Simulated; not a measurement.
**Run report: MnCl2, geometry relaxation (part 1 of 2)**

The run: geometry relaxation of MnCl2 (R-3m, 3 atoms in the cell). Method and program: DFT PBE+U, scalar-relativistic, plane waves, PAW, Ueff = 3.9 eV on Mn d, spin-polarised.

The structure derives from an entry of the Crystallography Open Database. Figures and captions count atoms from 1; the log counts them from 0 in places.

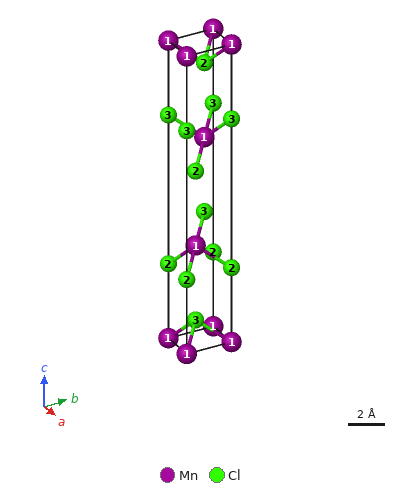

Figure 1. The starting structure (ball-and-stick view of the cell 3 times as large as that of the calculation, set on its symmetry axes, seen slightly off an axis; atoms are numbered from 1 in the order of the input). An atom can appear more than once, as a periodic image.

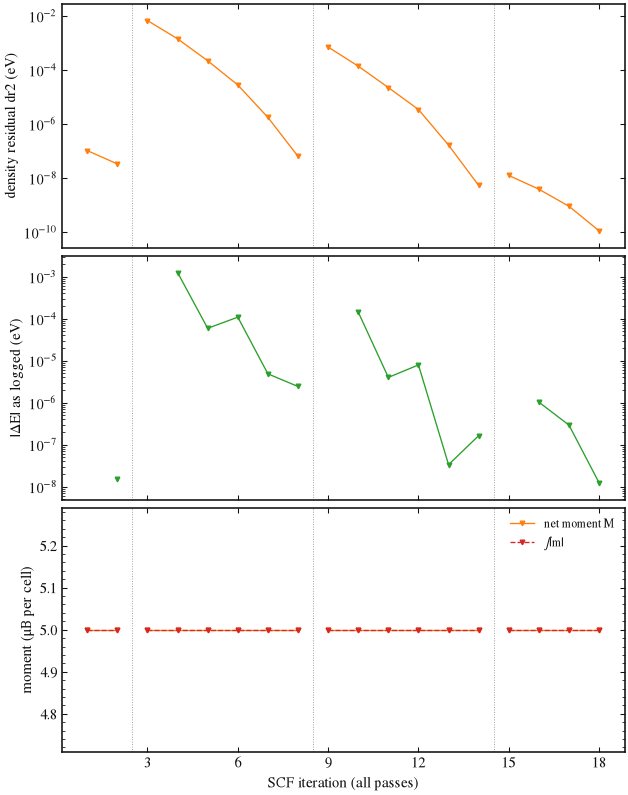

Figure 2. Convergence of the self-consistent field: density residual dr2, size of the energy change and magnetic moment against the SCF iteration. The dotted lines part the SCF passes of the relaxation: geometry steps, rejected trials and re-solves on a re-selected basis. The passes take 2, 6, 6 and 4 iterations. The net moment stays at 5.0 μB per cell.

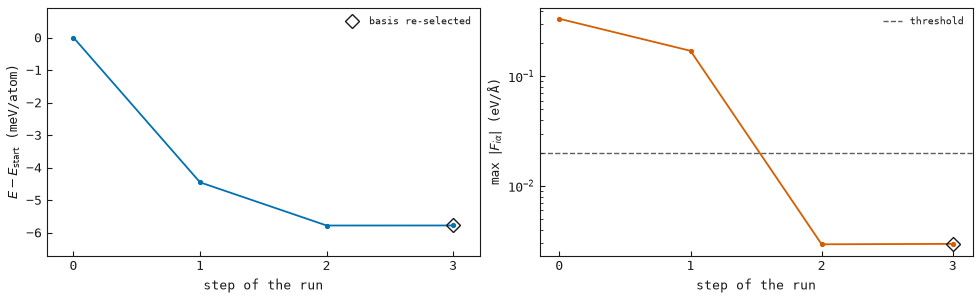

Figure 3. Progress of the relaxation, step by step (the first geometry is step 0 here and step 1 in the log).

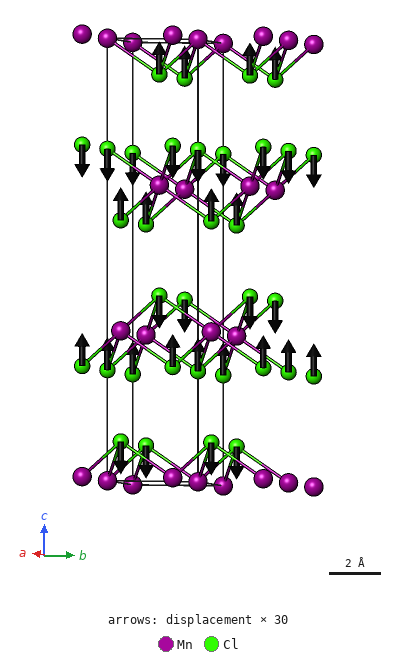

Figure 4. The starting structure with the displacements (without the part carried along by the change of the cell) as black arrows, magnified 30 times (ball-and-stick view of the cell 3 times as large as that of the calculation, set on its symmetry axes, repeated 2 × 2 × 1, seen at an oblique angle). Over 2 geometry steps the energy falls by 5.8 meV per atom. The largest force component goes from 0.34 to 0.003 eV/Å. The pressure goes from 1.11 to 2.26 GPa. The largest moves relative to the cell, 0.044 Å, are those of Cl2 and Cl3. Mn stays in place. The drawn cell changes at constant volume: a = b 3.686 → 3.705 Å (+0.5 %), c 17.470 → 17.295 Å (−1.0 %). Distances before and after: Mn1–Cl2 2.578 → 2.555 Å. The space group stays R-3m (No. 166). A last SCF at the same geometry on a re-selected plane-wave basis shifts the energy by +0.0 meV per atom. (Atoms are counted from 1 in the order of the input.)

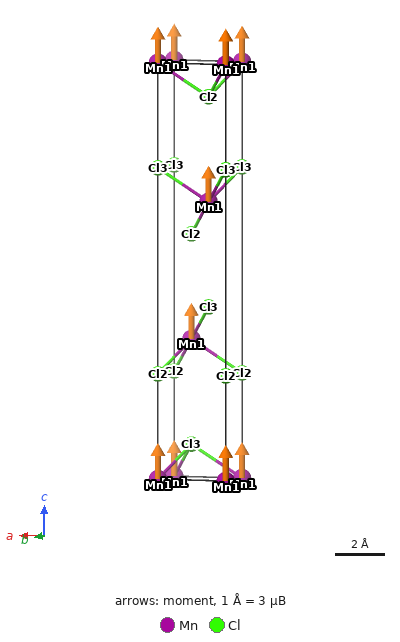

Figure 5. Magnetic moments of the sites as orange arrows (ball-and-stick view of the cell 3 times as large as that of the calculation, set on its symmetry axes, seen at an oblique angle; atoms are numbered from 1 in the order of the input); small moments hardly show. The run is collinear, so the axis drawn is arbitrary. Site moments: Mn1 (4.50 μB); Cl2, Cl3 (0.07 μB). They are counted near the atoms and needn't add up to the moment of the cell.

The input that produced these results follows, with the program's output.

The input
```yaml
crystal:
  lattice:
    - [1.8430003407, 1.0640567428, 5.8233308291]
    - [-1.8430003407, 1.0640567428, 5.8233308291]
    - [0.0, -2.1281134856, 5.8233308291]
  atoms:
    - { symbol: Mn, position: [0.0, 0.0, 0.0], spin: 4.97 }
    - { symbol: Cl, position: [0.25, 0.25, 0.25] }
    - { symbol: Cl, position: [0.75, 0.75, 0.75] }
basis:
  ecutwfc: 420
  ecutrho_ratio: 4
kpoints:
  mp_grid: { grid: [8, 8, 8] }
hamiltonian:
  xc: pbe
  hubbard: { sites: [{ species: Mn, l: d, u_eff: 3.9 }] }
scf:
  occupations: { method: gaussian, width: 0.05 }
  lower_state_search: "off"
output:
  forces: true
  stress: true
  eigenvalues: true
  populations: true
magnetization:
  spin_polarized: true
relax:
  f_tol: 0.02
  max_steps: 40
  cell: { stress_tol: 0.2, fix: [volume] }
checkpoint:
  read: start.run
  write: ck
  compress: false
  write_wavefunctions: false
  write_every: 100000
```

Launch command:
```bash
dft run input.yaml --threads 4 --pin off --max-ram 9216MiB --backend cpu --events-out ev --progress --plain --runs-dir out
```

The program's output
```
Warning: checkpoint.read: spin seed differs: saved 4b20eab339ee…, current 57e63a871b15…; the loaded state replaces the seed-built initial guess (but the starting_ns of a DFT+U solve that opens without the state's occupation matrices), so the run may converge into the producing seed's basin, or, where the symmetry group that follows from this deck's starting moments and starting_ns does not hold the saved magnetisation, lose that magnetisation at its first build. Where atoms have moved since the state was saved, this difference can also decide whether moments are moved with them. A self-consistent run of this deck without the state starts from its starting moments and, under a DFT+U term, its starting_ns
basis.fft_grid_basis auto: the FFT boxes are laid along the combinations [[1, 0, -1], [0, 1, -1], [0, 0, 1]] of the cell's own vectors, 3.686, 3.686 and 6.200 Å long. The dense box has 25×25×45 points. Along the cell's own vectors, as sized, it would have 45×45×45, 3.24 times as many. Of the 12 symmetry operations that the crystal satisfies within crystal.symmetry.tolerance (time reversal apart; of a slab, those that keep its plane) the dense box along the cell's own vectors carries 12, and the one as laid loses 8 of those. basis.fft_grid_basis: typed keeps the cell's own vectors: state it where this run's energies or levels are differenced outside the engine with another run's, or held beside a run that keeps those vectors.
Mn: projections on atomic orbitals take those of the free atom [Ne] 3s2 3p6 3d5 4s2, of charge +0.00 (hamiltonian.pseudopotentials.projection_atoms); the dataset's partial waves leave at most 9.0e-7 of an orbital's norm unspanned inside its sphere
Cl: projections on atomic orbitals take those of the free atom [Ne] 3s2 3p5, of charge +0.00 (hamiltonian.pseudopotentials.projection_atoms); the dataset's partial waves leave at most 2.1e-7 of an orbital's norm unspanned inside its sphere
Engine: dft, aarch64-unknown-linux-gnu
Pseudopotentials: kind: paw
Pseudopotential: Mn, paw, valence charge 15, recommended cutoff 420 eV (normal), Mn.paw
Pseudopotential: Cl, paw, valence charge 7, recommended cutoff 420 eV (normal), Cl.paw
Functional definition: PBE
  parameter kappa = 0.804
  parameter beta = 0.06672455060314922
  exchange = pbe_x(kappa = kappa, mu = beta*pi^2/3)
  correlation = pbe_c(beta = beta)
Crystal: 3 atoms, lattice volume = 68.519 Å³
Basis set: ecut = 420 eV, 1333 PW (Γ), FFT grids on a1−a3, a2−a3, a3, exchange–correlation on 50×50×90 points (8 copies of the dense FFT grid, shifted against one another)
Bands: 21, of which v1, the nominal top of the filled ones, is band 15 counted from 1 (14 counted from 0)
Symmetry: 12 space group operations
Space group: R-3m (ITA 166), of the structure as read, at distance tolerance 4.1e-5 Å
Magnetic group: BNS 166.97 (UNI 1327), of the structure as read, at distance tolerance 4.1e-5 Å
k-points: 65 of 512
Non-local potential: Mn, projectors of the file, l = 0: 3, l = 1: 2, l = 2: 3, l = 3: 1
Non-local potential: Cl, projectors of the file, l = 0: 2, l = 1: 2, l = 2: 2
PAW form: soft (Blöchl's): semilocal exchange-correlation on the pseudo side does not see the compensation charge
PAW one-centre angular grid: Mn, 590 points (default); XC on 64 Gauss nodes
PAW one-centre angular grid: Cl, 110 points (default); XC on 64 Gauss nodes
Initial density: read from a saved state, or passed on in memory by an earlier SCF of this step, an earlier step, the calling program or the single point that the run made first
Starting moments: Σ|m| = 4.97 μB on 1 of 3 sites; this step starts from the density that it was given
Initial wavefunctions: pseudopotential atomic-orbital guess
Functional: x = pbe(κ = 0.804, μ = 0.2195149727645171), c = pbe(β = 0.06672455060314922)
iter 1 solved again at ethr=1.14e-7 eV; its pass at ethr=3.10e-3 eV (dr2=3.31e-5 eV) is discarded
SCF iter   1: F=—  HF=-6060.459058 eV  |F-HF|=—  |Δ(HF+E_count)|=         —  Δρ=8.58e-6 (↑8.58e-6 ↓4.79e-6)  dr2=1.03e-7  dr2_m=5.06e-9  M=5.000 μB ∫|m|=5.000 μB  β_m=0.30  ethr=1.14e-7  ⟨swp⟩=3.1  Hψ=20065  notcnv=0
preconditioner: auto → none  [insulator: Δε(μ)=3.867 eV  Ē_g=11.526 eV  σ=0.050 eV  W_gap=1.00  n_scr=16 (ndim 8)  ℏωp=20.6 eV  f_vac=0.069  D(μ)=0.00/eV (n_scr^D=0)  ε∞_Penn≈4.2]
SCF iter   2: F=-6060.459058 eV  HF=-6060.459058 eV  |F-HF|=6.57e-9  |Δ(HF+E_count)|=   1.53e-8  Δρ=5.55e-6 (↑5.55e-6 ↓3.26e-6)  dr2=3.31e-8  dr2_m=2.99e-9  M=5.000 μB ∫|m|=5.000 μB  ethr=3.45e-10  ⟨swp⟩=4.1  Hψ=12017  notcnv=0
SCF 1 converged in 2 iterations: F = -6060.459058 eV  dr2 = 3.31e-8
  greatest PAW one-centre occupation: 1.004 electrons in one spin orbital (limit 2), on the Mn atom at site 0 (counted from 0), in its partial waves of l = 1
relax step   1: F+E_penalty+E_count = -6060.45905839 eV  Δ(F+E_penalty+E_count) = +0.000e0 eV  max|allowed force component| = 3.362e-1 eV/Å  Δτ_max = 0.0000 Å  P = +1.112 GPa  Ω = 68.519 Å³  fix = [volume]  reactions: volume +1.112 GPa  (2 SCF iters, dr2 threshold 1.00e-7 eV, accepted)
Initial density: handed on by an earlier stage of this run
Initial wavefunctions: those handed on with the density
iter 1 solved again at ethr=2.63e-5 eV; its pass at ethr=3.10e-3 eV (dr2=7.63e-3 eV) is discarded
SCF iter   1: F=—  HF=-6060.473505 eV  |F-HF|=—  |Δ(HF+E_count)|=         —  Δρ=1.92e-3 (↑1.40e-3 ↓1.92e-3)  dr2=6.69e-3  dr2_m=2.29e-4  M=5.000 μB ∫|m|=5.000 μB  β_m=0.30  ethr=2.63e-5  ⟨swp⟩=1.6  Hψ=15611  notcnv=0
preconditioner: auto → none  [insulator: Δε(μ)=3.872 eV  Ē_g=11.673 eV  σ=0.050 eV  W_gap=1.00  n_scr=16 (ndim 8)  ℏωp=20.6 eV  f_vac=0.092  D(μ)=0.00/eV (n_scr^D=0)  ε∞_Penn≈4.1]
SCF iter   2: F=—  HF=-6060.472243 eV  |F-HF|=—  |Δ(HF+E_count)|=   1.26e-3  Δρ=1.21e-3 (↑8.27e-4 ↓1.21e-3)  dr2=1.41e-3  dr2_m=1.46e-4  M=5.000 μB ∫|m|=5.000 μB  β_m=0.40  ethr=2.31e-5  ⟨swp⟩=2.0  Hψ=3395  notcnv=0
SCF iter   3: F=—  HF=-6060.472302 eV  |F-HF|=—  |Δ(HF+E_count)|=   5.91e-5  Δρ=5.20e-4 (↑4.56e-4 ↓5.20e-4)  dr2=2.17e-4  dr2_m=5.06e-5  M=5.000 μB ∫|m|=5.000 μB  β_m=0.50  ethr=4.86e-6  ⟨swp⟩=2.4  Hψ=4098  notcnv=0
SCF iter   4: F=—  HF=-6060.472411 eV  |F-HF|=—  |Δ(HF+E_count)|=   1.09e-4  Δρ=1.67e-4 (↑1.03e-4 ↓1.67e-4)  dr2=2.76e-5  dr2_m=3.81e-6  M=5.000 μB ∫|m|=5.000 μB  β_m=0.47  ethr=7.48e-7  ⟨swp⟩=2.0  Hψ=4062  notcnv=0
SCF iter   5: F=—  HF=-6060.472416 eV  |F-HF|=—  |Δ(HF+E_count)|=   4.86e-6  Δρ=5.80e-5 (↑5.80e-5 ↓5.80e-5)  dr2=1.74e-6  dr2_m=1.23e-6  M=5.000 μB ∫|m|=5.000 μB  β_m=0.63  ethr=9.53e-8  ⟨swp⟩=2.4  Hψ=4453  notcnv=0
SCF iter   6: F=-6060.472419 eV  HF=-6060.472419 eV  |F-HF|=1.05e-8  |Δ(HF+E_count)|=   2.43e-6  Δρ=1.08e-5 (↑1.08e-5 ↓7.94e-6)  dr2=6.30e-8  dr2_m=3.35e-8  M=5.000 μB ∫|m|=5.000 μB  ethr=1.03e-9  ⟨swp⟩=6.6  Hψ=13242  notcnv=0
SCF 2 converged in 6 iterations: F = -6060.472419 eV  dr2 = 6.30e-8
relax step   2: F+E_penalty+E_count = -6060.47241877 eV  Δ(F+E_penalty+E_count) = -1.336e-2 eV  max|allowed force component| = 1.715e-1 eV/Å  Δτ_max = 0.0672 Å  P = +2.935 GPa  Ω = 68.519 Å³  energy of the carried Pulay correction = +3.462e-18 eV  fix = [volume]  reactions: volume +2.935 GPa  (6 SCF iters, dr2 threshold 3.00e-7 eV, accepted)
iter 1 solved again at ethr=2.27e-6 eV; its pass at ethr=3.10e-3 eV (dr2=6.59e-4 eV) is discarded
```

Run time: the PBE+U fixed-volume relaxation behind this (3 atoms in its input) needed 10 s of wall time on 4 threads of Arm Neoverse V1, with a peak memory of 0.54 GiB. The host was shared, so the time is rough. The program was a development build.
